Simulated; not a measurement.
# Run report: CH5ClMoN2O, molecular dynamics (part 1 of 2)

CH5ClMoN2O, computed with RKS PBE-d3bjatm/def2-SVP.

The geometry comes from this level: PBE0-D4/def2-TZVP. Figures and captions count atoms from 1; the log counts them from 0 in places.

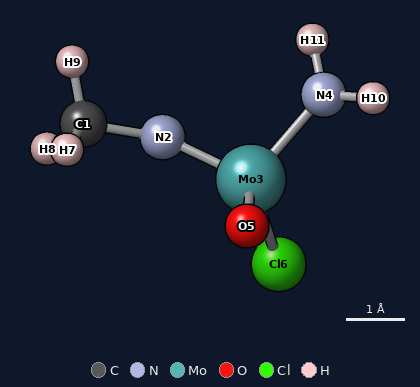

The starting structure (ball-and-stick view, seen at a tilt; atoms are numbered from 1 in the order of the input). Sticks mark near contacts.

Summary

- outcome: finished
- mean temperature over the second half: 451 K
- trajectory: 30 steps, 15 fs
- ensemble: nvt_nose_hoover
- temperature in the input: 700 K
- time step: 0.5 fs
- potential energy (last step): −20508.6316 eV
- mean-field energy (last step): −20508.3389 eV
- dispersion energy (last step): −0.2927 eV
- SCF solution under orbital rotations (last step): stable
- largest force (length of the vector) (last step): 2.724 eV/Å
- dipole moment (last step): 3.59 D
- hardware: 4 threads of Arm Neoverse V1, 23 GiB of memory available, shared host
- wall time: 61 s (CPU time 3.8 min)
- peak memory: 0.59 GiB

Remarks

So short a trajectory is not equilibrated. The temperature stays far from the 700 K of the thermostat over the second half: the run isn't equilibrated.

Input
```yaml
crystal:
  periodic: [false, false, false]
  atoms:
    - {symbol: C, position_ang: [-0.688344, -1.309944, -1.426706]}
    - {symbol: N, position_ang: [-0.532582, -0.376439, -0.370181]}
    - {symbol: Mo, position_ang: [0.165588, 1.045963, 0.302838]}
    - {symbol: N, position_ang: [0.955061, 0.485479, 1.968509]}
    - {symbol: O, position_ang: [1.336996, 1.647854, -0.739880]}
    - {symbol: Cl, position_ang: [-1.497806, 2.586014, 0.609070]}
    - {symbol: H, position_ang: [0.008108, -1.113452, -2.249198]}
    - {symbol: H, position_ang: [-1.712973, -1.267154, -1.810306]}
    - {symbol: H, position_ang: [-0.515542, -2.324063, -1.051288]}
    - {symbol: H, position_ang: [1.733739, 0.979653, 2.381098]}
    - {symbol: H, position_ang: [0.813254, -0.410912, 2.406744]}
basis:
  gaussian: {orbitals: def2-SVP}
hamiltonian: {xc: {name: PBE}, dispersion: d3bjatm}
md: {timestep: 0.5 fs, n_steps: 30, ensemble: nvt_nose_hoover, temperature: 700, initial_velocities: maxwell_boltzmann, seed: 392}
```

Launched with:
```bash
dft run in.yaml --threads 4 --pin off --events-out ev --progress --plain --max-ram 11315MiB
```

What the program printed
```
Functional definition: PBE
  name "PBE"
  cite "Perdew, Burke & Ernzerhof, Phys. Rev. Lett. 77, 3865 (1996) doi:10.1103/PhysRevLett.77.3865"
  parent pbe
  parameter kappa = 0.804
  parameter beta = 0.06672455060314922
  exchange = pbe_x(kappa = kappa, mu = beta*pi^2/3)
  correlation = pbe_c(beta = beta)
1433 factors; their error is unknown
mean field evaluation 1: about -20484.6348 eV, gradient 1.1e2 eV
mean field evaluation 2: about -20214.9055 eV, gradient 3.2e2 eV
mean field evaluation 4: about -20502.5927 eV, gradient 5.6e1 eV
mean field evaluation 8: about -20508.6306 eV, gradient 7.4e0 eV
mean field evaluation 16: about -20508.6841 eV, gradient 1.4e-2 eV
mean field -20508.68408618 eV, -753.6802388818 hartree, gradient 1.6e-5 eV, S^2 0.000000; 0 other end points of the search recorded, 0 dependent functions left out
the calculation of the forces begins
reference -20508.68415738 eV, -753.6802414984 hartree; 32, 32 occupied and 98, 98 virtual orbitals, 1433 factors
md step     0: t =     0.00 fs  T =   700.0 K  F+E_penalty+E_count = -20508.98560536 eV  E_kin = 0.814338 eV  conserved = -20508.17126737 eV  (36 SCF iters)
these checks for a lower state are left out or cut short: starts, cluster_reference, orbital_swaps, neighbouring_geometries, increment
1433 factors; their error is unknown
mean field evaluation 32: about -20508.6821 eV, gradient 1.9e-5 eV
mean field -20508.68212699 eV, -753.6801668830 hartree, gradient 1.9e-5 eV, S^2 0.000000; 0 other end points of the search recorded, 0 dependent functions left out
the calculation of the forces begins
reference -20508.68219819 eV, -753.6801694993 hartree; 32, 32 occupied and 98, 98 virtual orbitals, 1433 factors
md step     1: t =     0.50 fs  T =   698.2 K  F+E_penalty+E_count = -20508.98342639 eV  E_kin = 0.812215 eV  conserved = -20508.17121096 eV  (36 SCF iters, 9 dispersion substeps)
[... from here on the SCF iterations and repeated set-up lines of each step are left out, up to the last step ...]
md step     2: t =     1.00 fs  T =   684.5 K  F+E_penalty+E_count = -20508.96709419 eV  E_kin = 0.796289 eV  conserved = -20508.17080507 eV  (33 SCF iters, 9 dispersion substeps)
md step     3: t =     1.50 fs  T =   664.3 K  F+E_penalty+E_count = -20508.94305251 eV  E_kin = 0.772817 eV  conserved = -20508.17023708 eV  (36 SCF iters, 9 dispersion substeps)
md step     4: t =     2.00 fs  T =   645.0 K  F+E_penalty+E_count = -20508.92012500 eV  E_kin = 0.750321 eV  conserved = -20508.16980817 eV  (36 SCF iters, 9 dispersion substeps)
md step     5: t =     2.50 fs  T =   632.1 K  F+E_penalty+E_count = -20508.90501855 eV  E_kin = 0.735301 eV  conserved = -20508.16972775 eV  (36 SCF iters, 9 dispersion substeps)
md step     6: t =     3.00 fs  T =   626.8 K  F+E_penalty+E_count = -20508.89917606 eV  E_kin = 0.729222 eV  conserved = -20508.16997380 eV  (36 SCF iters, 9 dispersion substeps)
md step     7: t =     3.50 fs  T =   626.4 K  F+E_penalty+E_count = -20508.89898709 eV  E_kin = 0.728671 eV  conserved = -20508.17034809 eV  (37 SCF iters, 9 dispersion substeps)
md step     8: t =     4.00 fs  T =   625.8 K  F+E_penalty+E_count = -20508.89863146 eV  E_kin = 0.728032 eV  conserved = -20508.17064891 eV  (36 SCF iters, 9 dispersion substeps)
md step     9: t =     4.50 fs  T =   621.0 K  F+E_penalty+E_count = -20508.89312456 eV  E_kin = 0.722407 eV  conserved = -20508.17078699 eV  (36 SCF iters, 9 dispersion substeps)
md step    10: t =     5.00 fs  T =   609.6 K  F+E_penalty+E_count = -20508.87983154 eV  E_kin = 0.709150 eV  conserved = -20508.17077601 eV  (36 SCF iters, 9 dispersion substeps)
md step    11: t =     5.50 fs  T =   591.3 K  F+E_penalty+E_count = -20508.85845606 eV  E_kin = 0.687915 eV  conserved = -20508.17066325 eV  (37 SCF iters, 9 dispersion substeps)
md step    12: t =     6.00 fs  T =   567.4 K  F+E_penalty+E_count = -20508.83045331 eV  E_kin = 0.660132 eV  conserved = -20508.17047602 eV  (36 SCF iters, 9 dispersion substeps)
md step    13: t =     6.50 fs  T =   540.3 K  F+E_penalty+E_count = -20508.79861855 eV  E_kin = 0.628588 eV  conserved = -20508.17022259 eV  (36 SCF iters, 9 dispersion substeps)
md step    14: t =     7.00 fs  T =   513.3 K  F+E_penalty+E_count = -20508.76688377 eV  E_kin = 0.597195 eV  conserved = -20508.16992404 eV  (36 SCF iters, 9 dispersion substeps)
md step    15: t =     7.50 fs  T =   490.4 K  F+E_penalty+E_count = -20508.73989061 eV  E_kin = 0.570534 eV  conserved = -20508.16964035 eV  (37 SCF iters, 9 dispersion substeps)
md step    16: t =     8.00 fs  T =   475.2 K  F+E_penalty+E_count = -20508.72199521 eV  E_kin = 0.552872 eV  conserved = -20508.16946168 eV  (36 SCF iters, 9 dispersion substeps)
md step    17: t =     8.50 fs  T =   470.0 K  F+E_penalty+E_count = -20508.71586677 eV  E_kin = 0.546801 eV  conserved = -20508.16946679 eV  (36 SCF iters, 9 dispersion substeps)
md step    18: t =     9.00 fs  T =   474.6 K  F+E_penalty+E_count = -20508.72128625 eV  E_kin = 0.552072 eV  conserved = -20508.16968601 eV  (36 SCF iters, 9 dispersion substeps)
md step    19: t =     9.50 fs  T =   485.8 K  F+E_penalty+E_count = -20508.73471643 eV  E_kin = 0.565183 eV  conserved = -20508.17008742 eV  (37 SCF iters, 9 dispersion substeps)
md step    20: t =    10.00 fs  T =   498.5 K  F+E_penalty+E_count = -20508.74986231 eV  E_kin = 0.579927 eV  conserved = -20508.17058139 eV  (36 SCF iters, 9 dispersion substeps)
md step    21: t =    10.50 fs  T =   506.2 K  F+E_penalty+E_count = -20508.75914590 eV  E_kin = 0.588863 eV  conserved = -20508.17103187 eV  (36 SCF iters, 9 dispersion substeps)
md step    22: t =    11.00 fs  T =   503.3 K  F+E_penalty+E_count = -20508.75587911 eV  E_kin = 0.585459 eV  conserved = -20508.17128045 eV  (36 SCF iters, 9 dispersion substeps)
md step    23: t =    11.50 fs  T =   487.0 K  F+E_penalty+E_count = -20508.73671306 eV  E_kin = 0.566498 eV  conserved = -20508.17119391 eV  (36 SCF iters, 9 dispersion substeps)
md step    24: t =    12.00 fs  T =   459.0 K  F+E_penalty+E_count = -20508.70358606 eV  E_kin = 0.533947 eV  conserved = -20508.17073825 eV  (36 SCF iters, 9 dispersion substeps)
md step    25: t =    12.50 fs  T =   425.7 K  F+E_penalty+E_count = -20508.66405898 eV  E_kin = 0.495233 eV  conserved = -20508.17004774 eV  (36 SCF iters, 9 dispersion substeps)
md step    26: t =    13.00 fs  T =   396.3 K  F+E_penalty+E_count = -20508.62908237 eV  E_kin = 0.461005 eV  conserved = -20508.16942101 eV  (36 SCF iters, 9 dispersion substeps)
md step    27: t =    13.50 fs  T =   378.8 K  F+E_penalty+E_count = -20508.60840160 eV  E_kin = 0.440690 eV  conserved = -20508.16918125 eV  (36 SCF iters, 9 dispersion substeps)
md step    28: t =    14.00 fs  T =   376.4 K  F+E_penalty+E_count = -20508.60573099 eV  E_kin = 0.437870 eV  conserved = -20508.16946279 eV  (37 SCF iters, 9 dispersion substeps)
md step    29: t =    14.50 fs  T =   385.5 K  F+E_penalty+E_count = -20508.61677406 eV  E_kin = 0.448410 eV  conserved = -20508.17011019 eV  (37 SCF iters, 9 dispersion substeps)
these checks for a lower state are left out or cut short: starts, cluster_reference, orbital_swaps, neighbouring_geometries, increment
1433 factors; their error is unknown
mean field evaluation 256: about -20508.4046 eV, gradient 3.2e-3 eV
mean field -20508.33878975 eV, -753.6675494720 hartree, gradient 2.4e-5 eV, S^2 0.000000; 0 other end points of the search recorded, 0 dependent functions left out
the calculation of the forces begins
reference -20508.33886026 eV, -753.6675520632 hartree; 32, 32 occupied and 98, 98 virtual orbitals, 1433 factors
1433 factors; their error is unknown
mean field -20508.33878975 eV, -753.6675494720 hartree, gradient 3.3e-5 eV, S^2 0.000000; 1 other end points of the search recorded, 0 dependent functions left out
the calculation of the forces begins
reference -20508.33886026 eV, -753.6675520632 hartree; 32, 32 occupied and 98, 98 virtual orbitals, 1433 factors
md step    30: t =    15.00 fs  T =   397.7 K  F+E_penalty+E_count = -20508.63152565 eV  E_kin = 0.462639 eV  conserved = -20508.17079172 eV  (36 SCF iters, 9 dispersion substeps)
```

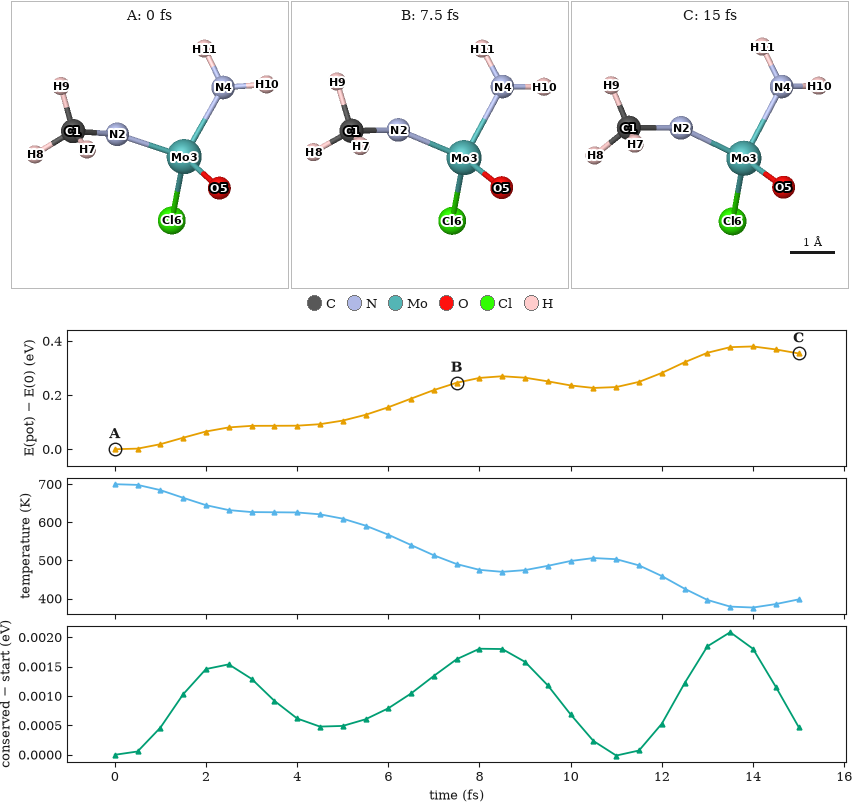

Frames of the molecular dynamics (ball-and-stick, seen at a tilt) above the curves, on which the letters mark them. The trajectory kept here has 31 frames over 15 fs. The temperature starts at 700 K, ranges from 376 to 700 K and averages 451 K over the second half. The potential energy ends 0.354 eV above its first value. The conserved quantity stays within 0.0021 eV. After an unweighted best fit of the last frame on the first, the root-mean-square displacement is 0.23 Å, and H10 has moved furthest (0.51 Å).

```
Total energy: -20508.63159616 eV, -753.6783099090 hartree
Atom 0 at    -0.761910    -1.422408    -1.423249 Å, force    -0.389742     1.594681     0.015678 eV/Å
Atom 1 at    -0.331695    -0.500638    -0.377877 Å, force    -0.962442     0.723639    -0.752089 eV/Å
Atom 2 at     0.147156     1.068396     0.282417 Å, force     2.049032    -1.720069    -0.511552 eV/Å
Atom 3 at     0.948363     0.431983     1.950533 Å, force    -0.283020     0.827264     0.846059 eV/Å
Atom 4 at     1.434453     1.663315    -0.722486 Å, force    -1.277215    -0.063169     0.771891 eV/Å
Atom 5 at    -1.516778     2.636383     0.658831 Å, force    -0.038683    -0.107197    -0.141693 eV/Å
Atom 6 at    -0.139968    -1.402079    -2.346057 Å, force     0.107545     0.353746     0.042904 eV/Å
Atom 7 at    -1.844327    -1.192873    -1.707798 Å, force     0.856954    -0.150992     0.224732 eV/Å
Atom 8 at    -0.730224    -2.446491    -1.095194 Å, force    -0.008043    -1.114080     0.687165 eV/Å
Atom 9 at     1.241091     1.081212     2.726313 Å, force    -0.027237    -0.488530    -0.921418 eV/Å
Atom 10 at     0.853070    -0.518575     2.333031 Å, force    -0.027149     0.144708    -0.261675 eV/Å
Dipole moment:    -0.145173    -0.669397     0.299905 e Å
```

Trajectory as extended XYZ (Å, eV, eV/Å), 31 frames, from step=0 to step=30
```
11
Properties=species:S:1:pos:R:3:forces:R:3 step=0 time_fs=0.0 energy=-20508.98561 temperature=700.0
C    -0.6883   -1.3099   -1.4267    0.0244   0.2644   0.3098
N    -0.5326   -0.3764   -0.3702   -0.3691  -0.7598  -0.2326
Mo    0.1656    1.0460    0.3028   -0.4014   0.3836   0.8702
N     0.9551    0.4855    1.9685   -0.2408   0.1421  -0.2711
O     1.3370    1.6479   -0.7399    0.9601   0.4590  -0.8352
Cl   -1.4978    2.5860    0.6091   -0.3323   0.3163   0.0636
H     0.0081   -1.1135   -2.2492    0.3584   0.0654  -0.4711
H    -1.7130   -1.2672   -1.8103   -0.5272  -0.0216  -0.2378
H    -0.5155   -2.3241   -1.0513    0.0768  -0.5504   0.1458
H     1.7337    0.9797    2.3811    0.5398   0.3355   0.3098
H     0.8133   -0.4109    2.4067   -0.0887  -0.6345   0.3488
11
Properties=species:S:1:pos:R:3:forces:R:3 step=1 time_fs=0.5 energy=-20508.98343 temperature=698.2
C    -0.6898   -1.3122   -1.4268   -0.3573   0.6987   0.0804
N    -0.5253   -0.3839   -0.3710   -0.3359  -0.4476  -0.1242
Mo    0.1647    1.0471    0.3022   -0.3285   0.1923   0.7801
N     0.9553    0.4833    1.9678   -0.2781  -0.1288  -0.1255
O     1.3404    1.6479   -0.7392    0.8771   0.4467  -0.7690
Cl   -1.4982    2.5875    0.6107   -0.3335   0.3083   0.0567
H     0.0031   -1.1266   -2.2520    0.3898   0.0894  -0.5262
H    -1.7252   -1.2707   -1.8045   -0.2773   0.0049  -0.1671
H    -0.5281   -2.3073   -1.0465    0.1859  -1.1653   0.3237
H     1.7190    0.9927    2.3952    0.4534   0.2496   0.2868
H     0.8093   -0.4234    2.4043    0.0044  -0.2481   0.1843
11
Properties=species:S:1:pos:R:3:forces:R:3 step=2 time_fs=1.0 energy=-20508.96709 temperature=684.5
C    -0.6913   -1.3144   -1.4269   -0.6964   1.0865  -0.1777
N    -0.5180   -0.3914   -0.3719   -0.3028  -0.1345  -0.0189
Mo    0.1639    1.0482    0.3015   -0.2468   0.0032   0.6849
N     0.9555    0.4811    1.9670   -0.2522  -0.3574   0.0609
O     1.3440    1.6481   -0.7387    0.7859   0.4303  -0.6966
Cl   -1.4985    2.5890    0.6124   -0.3339   0.2998   0.0500
H    -0.0009   -1.1396   -2.2561    0.3851   0.1002  -0.5362
H    -1.7380   -1.2743   -1.7990   -0.0162   0.0303  -0.0958
H    -0.5402   -2.2934   -1.0410    0.2762  -1.7188   0.4867
H     1.7054    1.0064    2.4099    0.3024   0.1136   0.2203
H     0.8054   -0.4364    2.4022    0.0988   0.1468   0.0224
11
Properties=species:S:1:pos:R:3:forces:R:3 step=3 time_fs=1.5 energy=-20508.94305 temperature=664.3
C    -0.6930   -1.3163   -1.4270   -0.9588   1.3441  -0.4223
N    -0.5108   -0.3989   -0.3728   -0.2708   0.1741   0.0808
Mo    0.1630    1.0494    0.3008   -0.1564  -0.1810   0.5868
N     0.9556    0.4788    1.9663   -0.1805  -0.5142   0.2600
O     1.3477    1.6483   -0.7383    0.6875   0.4099  -0.6188
Cl   -1.4989    2.5905    0.6141   -0.3333   0.2910   0.0435
H    -0.0040   -1.1523   -2.2614    0.3447   0.0993  -0.4996
H    -1.7509   -1.2778   -1.7938    0.2329   0.0552  -0.0311
H    -0.5517   -2.2835   -1.0343    0.3365  -2.1261   0.5999
H     1.6925    1.0203    2.4252    0.1127  -0.0584   0.1190
H     0.8018   -0.4491    2.4002    0.1856   0.5062  -0.1183
11
Properties=species:S:1:pos:R:3:forces:R:3 step=4 time_fs=2.0 energy=-20508.92013 temperature=645.0
C    -0.6948   -1.3180   -1.4271   -1.1251   1.4001  -0.6108
N    -0.5037   -0.4064   -0.3736   -0.2407   0.4728   0.1729
Mo    0.1621    1.0505    0.3002   -0.0578  -0.3582   0.4878
N     0.9557    0.4764    1.9656   -0.0843  -0.5873   0.4465
O     1.3515    1.6486   -0.7379    0.5829   0.3858  -0.5363
Cl   -1.4994    2.5921    0.6157   -0.3317   0.2817   0.0371
H    -0.0063   -1.1648   -2.2680    0.2731   0.0893  -0.4202
H    -1.7632   -1.2812   -1.7887    0.4526   0.0795   0.0220
H    -0.5623   -2.2788   -1.0261    0.3603  -2.3157   0.6306
H     1.6798    1.0341    2.4408   -0.0876  -0.2476  -0.0037
H     0.7986   -0.4605    2.3980    0.2583   0.7996  -0.2258
11
Properties=species:S:1:pos:R:3:forces:R:3 step=5 time_fs=2.5 energy=-20508.90502 temperature=632.1
C    -0.6969   -1.3194   -1.4275   -1.1921   1.2220  -0.7128
N    -0.4966   -0.4138   -0.3744   -0.2132   0.7567   0.2557
Mo    0.1613    1.0516    0.2996    0.0482  -0.5267   0.3894
N     0.9558    0.4739    1.9650    0.0158  -0.5775   0.5995
O     1.3554    1.6489   -0.7377    0.4732   0.3585  -0.4501
Cl   -1.4998    2.5936    0.6174   -0.3289   0.2718   0.0308
H    -0.0080   -1.1771   -2.2755    0.1779   0.0737  -0.3064
H    -1.7745   -1.2843   -1.7835    0.6315   0.1034   0.0611
H    -0.5721   -2.2796   -1.0164    0.3486  -2.2552   0.5603
H     1.6670    1.0473    2.4563   -0.2737  -0.4350  -0.1332
H     0.7960   -0.4701    2.3952    0.3129   1.0083  -0.2944
11
Properties=species:S:1:pos:R:3:forces:R:3 step=6 time_fs=3.0 energy=-20508.89918 temperature=626.8
C    -0.6992   -1.3205   -1.4279   -1.1701   0.8300  -0.7196
N    -0.4895   -0.4211   -0.3752   -0.1889   1.0209   0.3277
Mo    0.1604    1.0527    0.2990    0.1606  -0.6854   0.2930
N     0.9559    0.4713    1.9645    0.1037  -0.4923   0.7036
O     1.3593    1.6493   -0.7375    0.3595   0.3284  -0.3610
Cl   -1.5003    2.5952    0.6191   -0.3251   0.2613   0.0246
H    -0.0092   -1.1892   -2.2838    0.0683   0.0561  -0.1691
H    -1.7842   -1.2873   -1.7782    0.7627   0.1265   0.0851
H    -0.5810   -2.2857   -1.0054    0.3095  -1.9650   0.3936
H     1.6534    1.0594    2.4716   -0.4272  -0.6033  -0.2555
H     0.7941   -0.4772    2.3917    0.3470   1.1228  -0.3222
11
Properties=species:S:1:pos:R:3:forces:R:3 step=7 time_fs=3.5 energy=-20508.89899 temperature=626.4
C    -0.7018   -1.3215   -1.4285   -1.0766   0.2881  -0.6436
N    -0.4825   -0.4283   -0.3759   -0.1682   1.2618   0.3874
Mo    0.1595    1.0538    0.2984    0.2782  -0.8338   0.1992
N     0.9560    0.4687    1.9641    0.1688  -0.3411   0.7477
O     1.3633    1.6497   -0.7374    0.2430   0.2962  -0.2700
Cl   -1.5008    2.5968    0.6208   -0.3200   0.2501   0.0184
H    -0.0103   -1.2011   -2.2925   -0.0461   0.0399  -0.0202
H    -1.7922   -1.2899   -1.7727    0.8430   0.1485   0.0943
H    -0.5893   -2.2966   -0.9935    0.2548  -1.5091   0.1555
H     1.6389    1.0701    2.4862   -0.5364  -0.7393  -0.3592
H     0.7931   -0.4817    2.3874    0.3595   1.1388  -0.3096
11
Properties=species:S:1:pos:R:3:forces:R:3 step=8 time_fs=4.0 energy=-20508.89863 temperature=625.8
C    -0.7045   -1.3224   -1.4292   -0.9302  -0.3210  -0.5094
N    -0.4754   -0.4352   -0.3766   -0.1518   1.4765   0.4342
Mo    0.1587    1.0549    0.2978    0.3995  -0.9719   0.1087
N     0.9561    0.4660    1.9638    0.2056  -0.1334   0.7255
O     1.3673    1.6502   -0.7373    0.1248   0.2623  -0.1780
Cl   -1.5013    2.5984    0.6224   -0.3138   0.2382   0.0123
H    -0.0114   -1.2130   -2.3012   -0.1566   0.0271   0.1289
H    -1.7981   -1.2921   -1.7669    0.8711   0.1691   0.0894
H    -0.5969   -2.3111   -0.9812    0.1960  -0.9701  -0.1176
H     1.6231    1.0791    2.5000   -0.5954  -0.8331  -0.4354
H     0.7929   -0.4834    2.3824    0.3506   1.0563  -0.2585
```
